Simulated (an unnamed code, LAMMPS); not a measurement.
**Ca2+ triflate in trimethyl phosphate and a fluorinated ether (TTE) and ethyl methyl carbonate at 300 K (133 atoms): cheaper and dearer calculations compared**

Aim: see how far forces, energy, pressure and gap of Ca2+ triflate in trimethyl phosphate and a fluorinated ether (TTE) and ethyl methyl carbonate at 300 K (133 atoms) move when the settings change, and what each change costs. A setting counts as converged where the r.m.s. difference of forces stays under 1 % of the r.m.s. force.

Program: the unnamed code. Level of theory: Kohn-Sham DFT, PBE+D3(BJ), PAW (set soft_2), plane waves. Results are calculated unless marked as measured.

## Step 1: The structure

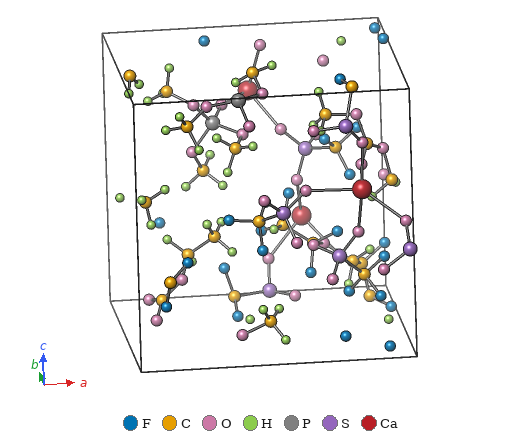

The starting structure, seen slightly off an axis (fluorine blue, carbon orange, oxygen pink, hydrogen green, phosphorus grey, sulfur purple, calcium red). Bonds to atoms that aren't drawn are left out. Some periodic images of atoms are drawn too.

The cell holds 133 atoms: 26 F, 25 C, 33 O, 38 H, 2 P, 6 S and 3 Ca. Cell: a = 12.161 Å, b = 12.161 Å, c = 12.161 Å, α = 90.0°, β = 90.0°, γ = 90.0°. 2 trimethyl phosphate, 1 a fluorinated ether (TTE), 2 ethyl methyl carbonate, 3 Ca2+, 6 triflate placed at random, at 1.6 g/cm³; overlaps pushed apart, then 10 ps at 550 K with divalent ions of Li, Roberts, Chakravorty and Merz (J. Chem. Theory Comput. 9, 2733 (2013)); MMFF94 bonds, angles, torsions, charges and radii (Halgren, J. Comput. Chem. 17, 490 (1996)) in harmonic and 12-6 forms; charges of ions scaled by 0.8. Snapshot after 30 ps at 300 K and fixed volume.

Before any run, some limits are plain. The network of contacts between molecules at the start is that of the classical potential that made the cell, and needn't be the one that DFT or experiment would give. The density was typed from a rule of thumb and may lie off the real one at this temperature. Sampling is at Γ alone, for a cell whose shortest periodic width is 12 Å.

## Step 2: The classical run that made the cell

A classical potential supplies the starting structure, since it reaches far longer times than DFT.

This step: classical MD, divalent ions of Li, Roberts, Chakravorty and Merz (J. Chem. Theory Comput. 9, 2733 (2013)); MMFF94 bonds, angles, torsions, charges and radii (Halgren, J. Comput. Chem. 17, 490 (1996)) in harmonic and 12-6 forms; charges of ions scaled by 0.8 (LAMMPS 22 Jul 2025 - Update 4).

Contents of in.lmp:

```
# Ca2+ triflate in trimethyl phosphate and a fluorinated ether (TTE) and ethyl methyl carbonate
units real
atom_style full
boundary p p p
bond_style harmonic
angle_style harmonic
dihedral_style opls
improper_style harmonic
special_bonds lj 0 0 0.5 coul 0 0 0.75
read_data data.lmp
neigh_modify delay 0 every 1 check yes one 4000
comm_modify cutoff 12.0
timestep 0.5
thermo_style custom step time temp pe press density
thermo_modify norm yes
# push overlapping molecules apart
pair_style soft 2.6
pair_coeff * * 0.0
variable a equal ramp(1,60)
fix ad all adapt 1 pair soft a * * v_a
velocity all create 550 14431 mom yes dist gaussian
fix lim all nve/limit 0.03
fix lan all langevin 550 550 50 14432 zero yes
thermo 1000
run 3000 post no
unfix ad
pair_style lj/cut/coul/long 9.0
pair_modify mix arithmetic tail yes
pair_coeff 1 1 0.0801 2.5590   # F
pair_coeff 2 2 0.0678 3.3680   # C
pair_coeff 3 3 0.0763 3.0430   # O
pair_coeff 4 4 0.0216 2.5400   # H
pair_coeff 5 5 0.2596 3.1940   # P
pair_coeff 6 6 0.0763 3.0960   # O
# [... 22 lines left out ...]
compute msd all msd com yes
thermo 7500
fix md all nvt temp 300 300 100
run 30000 post no
print "== T300: mean square displacement over the hold $(c_msd[4]:%.2f) A^2"
unfix md
uncompute msd
write_dump all custom T300.dump id type xs ys zs modify sort id
```

Launch:

```
lmp -in in.lmp -log none -nocite
```

Numbers of over 12 decimals in the logs are rounded to 6 here.

Output:

```text
LAMMPS (22 Jul 2025 - Update 4)
Reading data file ...
  orthogonal box = (0 0 0) to (12.1609 12.1609 12.1609)
  133 atoms
  orthogonal box = (0 0 0) to (12.1609 12.1609 12.1609)
  119 bonds
  203 angles
  161 dihedrals
  2 impropers
WARNING: Bond/angle/dihedral extent > half of periodic box length
   Step          Time           Temp          PotEng         Press         Density
         0   0              550            0.83474329    -12095.898      1.6020014
      1000   500            528.34484      1.7045291      15713.741      1.6020014
      2000   1000           557.15364      1.7905756      8084.7273      1.6020014
      3000   1500           479.74872      1.8279177      23504.216      1.6020014
WARNING: Bond/angle/dihedral extent > half of periodic box length
PPPM initialization ...
WARNING: System is not charge neutral, net charge = -0.00048
[... 33 lines left out ...]
WARNING: Bond/angle/dihedral extent > half of periodic box length
   Step          Time           Temp          PotEng         Press         Density
[... 4 lines left out ...]
WARNING: Bond/angle/dihedral extent > half of periodic box length
WARNING: Bond/angle/dihedral extent > half of periodic box length
   Step          Time           Temp          PotEng         Press         Density
[... 2 lines left out ...]
     30000   29000          312.13264     -2.4966626      1286.3065      1.6020014
     37500   36500          309.26591     -2.6305648     -862.99383      1.6020014
     45000   44000          281.35065     -2.5150538     -12771.643      1.6020014
     47000   46000          320.53142     -2.5508493      1523.7211      1.6020014
WARNING: Bond/angle/dihedral extent > half of periodic box length
== T300: mean square displacement over the hold 5.85 A^2
```

The input also reads data.lmp (atoms, bonds and types; not printed here).

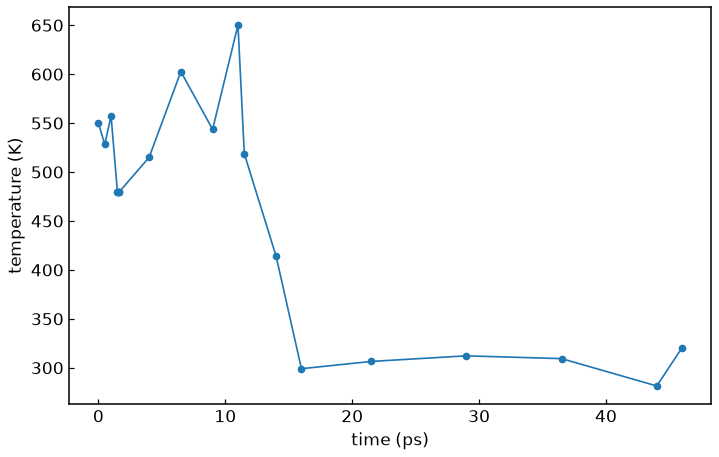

Temperature against time.

## Step 3: Plane-wave single point

The first run fixes the reference, at a cutoff of 420 eV.

Contents of input.yaml:

```yaml
crystal:
  lattice:
    - [12.1609, 0.0, 0.0]
    - [0.0, 12.1609, 0.0]
    - [0.0, 0.0, 12.1609]
  atoms:
    - { symbol: F, position: [0.62146, 0.6542, 0.45874] }
    - { symbol: C, position: [0.59461, 0.62459, 0.35] }
    - { symbol: F, position: [0.52381, 0.70244, 0.31183] }
    - { symbol: C, position: [0.70136, 0.61845, 0.27682] }
    - { symbol: F, position: [0.68334, 0.55693, 0.18482] }
    - { symbol: F, position: [0.78421, 0.56291, 0.33117] }
    - { symbol: O, position: [0.75062, 0.72062, 0.24657] }
    - { symbol: C, position: [0.85164, 0.69756, 0.1806] }
    - { symbol: C, position: [0.89434, 0.8071, 0.14022] }
    - { symbol: F, position: [0.98228, 0.83186, 0.20592] }
    - { symbol: F, position: [0.81957, 0.89067, 0.1567] }
    - { symbol: C, position: [0.91957, 0.79543, 0.02048] }
    - { symbol: F, position: [0.97577, 0.88875, 0.99246] }
    - { symbol: F, position: [0.98642, 0.7073, 0.00056] }
    - { symbol: H, position: [0.55334, 0.54893, 0.35551] }
    - { symbol: H, position: [0.82903, 0.65303, 0.10794] }
    - { symbol: H, position: [0.90977, 0.65419, 0.23199] }
    - { symbol: H, position: [0.84251, 0.79134, 0.97783] }
    - { symbol: C, position: [0.41989, 0.52176, 0.67293] }
    - { symbol: O, position: [0.45803, 0.62797, 0.695] }
    - { symbol: P, position: [0.36036, 0.71552, 0.72005] }
    - { symbol: O, position: [0.40554, 0.82308, 0.75746] }
    - { symbol: O, position: [0.2858, 0.6532, 0.80697] }
    - { symbol: C, position: [0.19588, 0.70678, 0.84912] }
    - { symbol: O, position: [0.28336, 0.72077, 0.6141] }
    - { symbol: C, position: [0.32815, 0.7863, 0.52492] }
    - { symbol: H, position: [0.38801, 0.51273, 0.58762] }
    - { symbol: H, position: [0.47698, 0.4637, 0.6927] }
    - { symbol: H, position: [0.3511, 0.50502, 0.71956] }
    - { symbol: H, position: [0.20747, 0.70115, 0.9374] }
    - { symbol: H, position: [0.12219, 0.66239, 0.8293] }
    - { symbol: H, position: [0.19162, 0.79265, 0.82065] }
    [... 95 atom lines left out ...]
    - { symbol: F, position: [0.42666, 0.67552, 0.00502] }
    - { symbol: F, position: [0.3929, 0.77173, 0.16068] }
    - { symbol: F, position: [0.35104, 0.83868, 0.99377] }
    - { symbol: Ca, position: [0.51936, 0.98688, 0.7602] }
    - { symbol: Ca, position: [0.8366, 0.16592, 0.59078] }
    - { symbol: Ca, position: [0.69949, 0.97693, 0.28489] }
kpoints:
  mp_grid: { grid: [1, 1, 1] }
hamiltonian:
  xc: pbe
  dispersion: d3bj
scf:
  occupations: { method: fixed }
output:
  forces: true
  stress: true
  populations: true
  dos:
    method: { smearing: { sigma: 0.15 } }
    de: 0.1
    projected: { site_lists: { C: [C], Ca: [Ca], F: [F], H: [H], O: [O] } }
  eigenvalues: true
  write_density: true
  write_potential: true
  volumetric_format: npy
  elf: true
```

Launch:

```
dft run input.yaml --threads 4 --pin off --max-ram 8192MiB --backend cpu --events-out ev --progress --plain --runs-dir out
```

Output:

```text
Engine: dft, aarch64-unknown-linux-gnu
Pseudopotentials: kind: paw
Pseudopotential: F, paw, valence charge 7, recommended cutoff 420 eV (normal), F.paw
Pseudopotential: C, paw, valence charge 4, recommended cutoff 420 eV (normal), C.paw
Pseudopotential: O, paw, valence charge 6, recommended cutoff 420 eV (normal), O.paw
Pseudopotential: H, paw, valence charge 1, recommended cutoff 420 eV (normal), H.paw
Pseudopotential: P, paw, valence charge 5, recommended cutoff 420 eV (normal), P.paw
Pseudopotential: S, paw, valence charge 6, recommended cutoff 420 eV (normal), S.paw
Pseudopotential: Ca, paw, valence charge 10, recommended cutoff 420 eV (normal), Ca.paw
[... 5 lines on functional and potentials left out ...]
Crystal: 133 atoms, lattice volume = 1798.445 Å³
Basis set: ecut = 420 eV, 35033 PW (Γ), exchange–correlation on 180×180×180 points (8 copies of the dense FFT grid, shifted against one another)
Bands: 430, of which v1, the nominal top of the filled ones, is band 297 counted from 1 (296 counted from 0)
Symmetry: 1 space group operations
Space group: P1 (ITA 1), of the structure as read, at distance tolerance 1.2e-4 Å
k-points: 1
[... 15 lines on functional and potentials left out ...]
Initial density: superposition of atomic densities (neutral atoms: chi_scale 0, normalization atom), corrected by the library's trained network
Initial wavefunctions: pseudopotential atomic-orbital guess
Functional: x = pbe(κ = 0.804, μ = 0.219515), c = pbe(β = 0.066725)
SCF iter   1: F=—  HF=-58984.510281 eV  |F-HF|=—  |Δ(HF+E_count)|=         —  Δρ=4.85e-3  dr2=4.78e-1  ethr=1.77e-3  ⟨swp⟩=5.0  Hψ=1609  notcnv=0  defer=131
preconditioner: auto → Resta (q_TF=auto, 2.268 Å⁻¹)  ε∞=2.5  [insulator: Δε(μ)=4.491 eV  Ē_g=17.022 eV  n_scr=364 (ndim 8)  ℏωp=20.9 eV  f_vac=0.322  ε∞_Penn≈2.5]
SCF iter   2: F=—  HF=-58984.367767 eV  |F-HF|=—  |Δ(HF+E_count)|=   1.43e-1  Δρ=2.40e-3  dr2=1.06e-1  ethr=8.05e-5  ⟨swp⟩=3.0  Hψ=670  notcnv=0  defer=131
SCF iter   3: F=—  HF=-58984.372102 eV  |F-HF|=—  |Δ(HF+E_count)|=   4.34e-3  Δρ=1.24e-3  dr2=3.49e-2  ethr=1.78e-5  ⟨swp⟩=4.0  Hψ=568  notcnv=0  defer=131
SCF iter   4: F=—  HF=-58984.365979 eV  |F-HF|=—  |Δ(HF+E_count)|=   6.12e-3  Δρ=4.28e-4  dr2=4.80e-3  ethr=5.88e-6  ⟨swp⟩=4.0  Hψ=621  notcnv=0  defer=131
SCF iter   5: F=—  HF=-58984.364940 eV  |F-HF|=—  |Δ(HF+E_count)|=   1.04e-3  Δρ=2.66e-4  dr2=1.20e-3  ethr=8.08e-7  ⟨swp⟩=2.0  Hψ=759  notcnv=0  defer=131
SCF iter   6: F=—  HF=-58984.364664 eV  |F-HF|=—  |Δ(HF+E_count)|=   2.76e-4  Δρ=8.39e-5  dr2=1.19e-4  ethr=2.01e-7  ⟨swp⟩=3.0  Hψ=604  notcnv=0  defer=131
SCF iter   7: F=—  HF=-58984.364670 eV  |F-HF|=—  |Δ(HF+E_count)|=   5.91e-6  Δρ=2.98e-5  dr2=1.55e-5  ethr=2.01e-8  ⟨swp⟩=3.0  Hψ=582  notcnv=0  defer=131
SCF iter   8: F=—  HF=-58984.368955 eV  |F-HF|=—  |Δ(HF+E_count)|=   4.29e-3  Δρ=1.66e-5  dr2=4.30e-6  ethr=2.61e-9  ⟨swp⟩=2.0  Hψ=727  notcnv=0  defer=131
SCF iter   9: F=—  HF=-58984.368954 eV  |F-HF|=—  |Δ(HF+E_count)|=   6.37e-7  Δρ=4.34e-6  dr2=3.59e-7  ethr=7.23e-10  ⟨swp⟩=3.0  Hψ=616  notcnv=0  defer=131
SCF iter  10: F=—  HF=-58984.368954 eV  |F-HF|=—  |Δ(HF+E_count)|=   4.34e-8  Δρ=2.65e-6  dr2=1.14e-7  ethr=1.68e-11  ⟨swp⟩=27.0  Hψ=5071  notcnv=0
SCF iter  11: F=-58984.368954 eV  HF=-58984.368954 eV  |F-HF|=4.05e-9  |Δ(HF+E_count)|=   1.74e-8  Δρ=7.55e-7  dr2=1.14e-8  ethr=1.68e-11  ⟨swp⟩=10.0  Hψ=2397  notcnv=0
SCF 1 converged in 11 iterations: F = -58984.368954 eV  dr2 = 1.14e-8
  greatest PAW one-centre occupation: 0.995 electrons in one spin orbital (limit 2), on the Ca atom at site 131 (counted from 0), in its partial waves of l = 0
WARN: The input density's exchange-correlation potential varies sharply where the density is thin. Do not read a vacuum level from v_tot or v_xc, or from such a field of the output density. On a cell that repeats whose density bears no net charge and no dipole along the vacuum's axis use v_es (v_loc + v_h of the components); [...]
SCF converged after 11 iterations
Free energy (F): -58984.368954 eV
Harris-Foulkes:  -58984.368954 eV  (|F-HF|=4.05e-9)
Internal energy: -58984.368954 eV  (E = F + TS)
E sigma→0 (E₀):  -58984.368954 eV
Fermi energy:    -0.187768 eV
--- Per-component energies (eV) ---
  E_band       = -5752.235312
  E_kinetic    = 15640.020212
  E_local      = -68676.699646  (includes V_loc(G=0)·N_el)
  E_nonlocal   = 4633.294839
  E_hartree    = 27410.479554
  E_xc         = -7150.016595
  E_vxc        = -8829.045761  (∫ρ·V_xc dr)
  E_paw        = -20256.828828  (= ΣΔE_a)
  E_vpaw       = -3340.845599  (= ΣTr[D̂ρ^β])
  E_aug_tail   = 0.082175  (compensation charges beyond the density's cutoff)
  E_ewald      = -10576.941291
  E_disp       = -7.759373  (pairwise vdW)
  E_smearing   = -0.000000  (= −TS)
  E_closure    = 0.000000  (closes the sum)
  Σ components = -58984.368954   (vs F -58984.368954, Δ=0.00e0)
--- Forces (eV/Å), atoms counted from 1 ---
  atom   1  F     -0.09716508    -0.44386238    -1.19609582
  atom   2  C      1.32260434     2.03107873     0.89829986
  atom   3  F      0.38187675    -0.11200259    -0.09589856
  atom   4  C      2.08008963     1.10863361    -0.64840482
  atom   5  F     -1.17343920     0.53179205     0.44565815
  atom   6  F     -0.80861744    -0.35297557     0.71178697
  atom   7  O     -0.56213518    -1.40553765     0.27315748
  atom   8  C     -2.01651282     0.70622479     0.80001982
  atom   9  C      0.56772507    -1.24843284     2.44200612
  atom  10  F      0.32783358     0.34757256    -0.74906402
  atom  11  F     -0.08842114     0.15843312    -0.70795646
  atom  12  C      1.39766250     1.35310799    -0.17287329
  atom  13  F      0.18627722     0.01734663    -0.52787108
  atom  14  F     -0.67988781     0.48874246    -0.12795119
[...]
atom 132  Ca    -0.28045424     0.21013999    -0.67358774
  atom 133  Ca     0.15390727     0.36686359     0.28734584
  max |Σ_I F_I| component: 3.31e-5 eV/Å
--- Stress (GPa, compression-positive) ---
        1.199739       0.126047       0.181969
        0.126047       0.400247      -0.623623
        0.181968      -0.623623       0.891843
  P = ⅓ Tr σ = 0.8306 GPa (8.306 kbar)
--- Band table (eV) ---
  k-point 0: bands = ["-39.6311", "-38.9740", "-38.8425", "-27.4671", [... 414 levels ...], "10.2483", "10.2643", "10.2898", "10.3253", "10.3598", "10.3709", "10.3950", "10.4425", "10.4664", "10.4736", "10.5024", "10.5349"]
--- Löwdin populations: 133 sites ---
  site symbol       q [e]
     0      F      7.2622
     1      C      3.5408
     2      F      7.2264
[...]
132     Ca      8.2672
  spilling = 0.014389 (of n_electrons = 594.000000)
```

It took 56 s on 4 threads of Arm Neoverse V1, shared host; peak memory 2.6 GiB.

In the SCF lines HF is the Harris–Foulkes energy and dr2 the Hartree energy of the density residual, in eV; the loop may stop once dr2 is under the threshold and the program's other checks hold. Hψ counts applications of the Hamiltonian.

The program notes that the exchange-correlation potential is rough where the density is thin.

Numbers from this run:

* free energy: -58984.3690 eV
* free energy per atom: -443.4915 eV/atom
* SCF cycles: 11
* pressure: 0.8306 GPa
* r.m.s. force component: 0.9823 eV/Å
* longest force: 3.656 eV/Å
* Fermi energy: -0.1878 eV
* gap (highest filled to lowest empty level): 4.514 eV
* spilling of the projection: 0.01439

The r.m.s. force component of 0.98 eV/Å and the pressure of 0.83 GPa set the scale for the differences below.

## Step 4: Accuracy high

The program's preset is set to high. The cutoff stays at 420 eV, so this doesn't test the plane-wave basis.

input.yaml, the sections that differ from step 3:

```yaml
output:
  forces: true
  stress: true
  populations: true
  dos:
    method: { smearing: { sigma: 0.08 } }
    de: 0.1
    projected: { site_lists: { C: [C], Ca: [Ca], F: [F], H: [H], O: [O] } }
  eigenvalues: true
accuracy: high
# crystal, kpoints, hamiltonian, scf: as in step 3
```

Output:

```text
[...]
Crystal: 133 atoms, lattice volume = 1798.445 Å³
Basis set: ecut = 420 eV, 35033 PW (Γ), exchange–correlation on 192×192×192 points (8 copies of the dense FFT grid, shifted against one another)
Bands: 430, of which v1, the nominal top of the filled ones, is band 297 counted from 1 (296 counted from 0)
Symmetry: 1 space group operations
[...]
k-points: 1
[...]
SCF iter   1: F=—  HF=-58984.510439 eV  |F-HF|=—  |Δ(HF+E_count)|=         —  Δρ=4.85e-3  dr2=4.78e-1  ethr=1.77e-3  ⟨swp⟩=5.0  Hψ=1609  notcnv=0  defer=131
[...]
SCF iter  12: F=—  HF=-58984.368954 eV  |F-HF|=—  |Δ(HF+E_count)|=  5.02e-10  Δρ=3.02e-7  dr2=1.80e-9  ethr=1.97e-12  ⟨swp⟩=2.0  Hψ=566  notcnv=0
SCF iter  13: F=-58984.368954 eV  HF=-58984.368954 eV  |F-HF|=3.35e-10  |Δ(HF+E_count)|=  1.02e-10  Δρ=1.81e-7  dr2=5.28e-10  ethr=1.00e-12  ⟨swp⟩=5.0  Hψ=1555  notcnv=0
SCF 1 converged in 13 iterations: F = -58984.368954 eV  dr2 = 5.28e-10
[...]
SCF converged after 13 iterations
Free energy (F): -58984.368954 eV
[...]
Internal energy: -58984.368954 eV  (E = F + TS)
E sigma→0 (E₀):  -58984.368954 eV
Fermi energy:    -0.187790 eV
[...]
Σ components = -58984.368954   (vs F -58984.368954, Δ=0.00e0)
--- Forces (eV/Å), atoms counted from 1 ---
  atom   1  F     -0.09716382    -0.44386231    -1.19609280
  atom   2  C      1.32260148     2.03108139     0.89830375
  atom   3  F      0.38187499    -0.11200037    -0.09590166
  atom   4  C      2.08008199     1.10864236    -0.64840145
[...]
atom 133  Ca     0.15389875     0.36685830     0.28734306
  max |Σ_I F_I| component: 2.73e-5 eV/Å
--- Stress (GPa, compression-positive) ---
        1.199737       0.126043       0.181970
        0.126043       0.400245      -0.623623
        0.181970      -0.623623       0.891837
  P = ⅓ Tr σ = 0.8306 GPa (8.306 kbar)
--- Band table (eV) ---
[...]
--- Löwdin populations: 133 sites ---
  site symbol       q [e]
     0      F      7.2622
     1      C      3.5408
     2      F      7.2264
[...]
132     Ca      8.2672
  spilling = 0.014389 (of n_electrons = 594.000000)
```

Run time: 55 s. Hardware: 4 threads; peak memory 2.6 GiB.

Forces differ from the reference by 0.005 meV/Å r.m.s., 5.0e-4 % of their size, well within a tolerance of 1 %.

(Continued in part 2 of 4.)

[Logs are printed without paths, hosts, clocks, repeated set-up lines and the standing remarks that a program may print on its own settings, such as how far it seeks lower states.]

[Hosts, paths, dates, database ids (printed as entryN), source tags and the programs' standing remarks are cut or masked in the printed files.]

[The MMFF94 radii named for the starting cell were scaled by 0.96; in molecules described by MMFF94, hydrogen bound to N, O or S took a small fixed 12-6 site in their place.]
